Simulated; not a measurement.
# Ge on the Ga site in GaN: how the atoms around it move

Ge on the Ga site in GaN, a crystal with space group P6₃mc: neutral, in a supercell of 72 atoms whose total spin moment was set to 1 μB. The atoms were relaxed with r²SCAN.

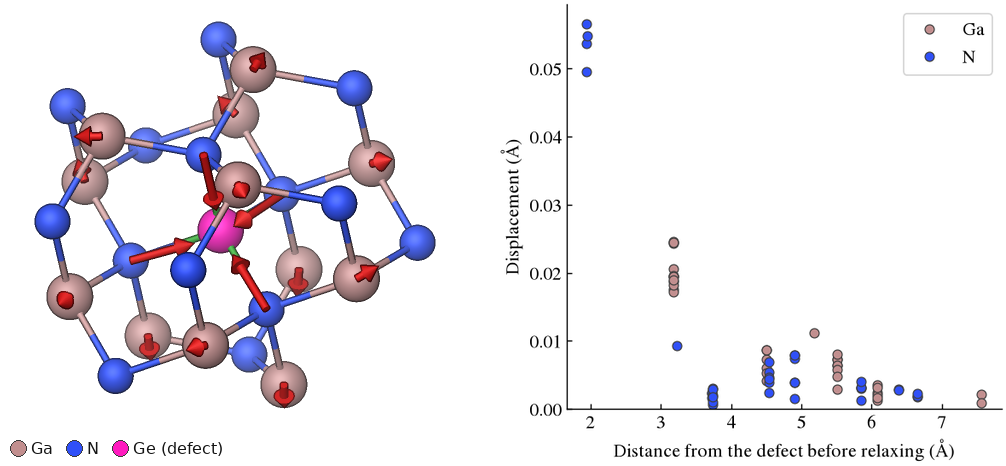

Left: the surroundings of the defect before relaxing, with arrows 27 times as long as the displacements. Right: how far each other atom moves.

The nearest neighbours of the Ge atom are four N. Their distance from it shrinks from 1.95 to 1.89 Å on average. The largest displacement of another atom is 0.06 Å; beyond 4.8 Å, half the shortest distance between a defect and its periodic image, no atom moves by more than 0.02 Å.

Cost of the run (relaxation of atoms, r2SCAN, spin-polarised, Ga35GeN36, 72 atoms, k-mesh 1×1×1, cutoff 500 eV): 6.3 min of wall time on 4 threads of Arm Neoverse V2, shared host.
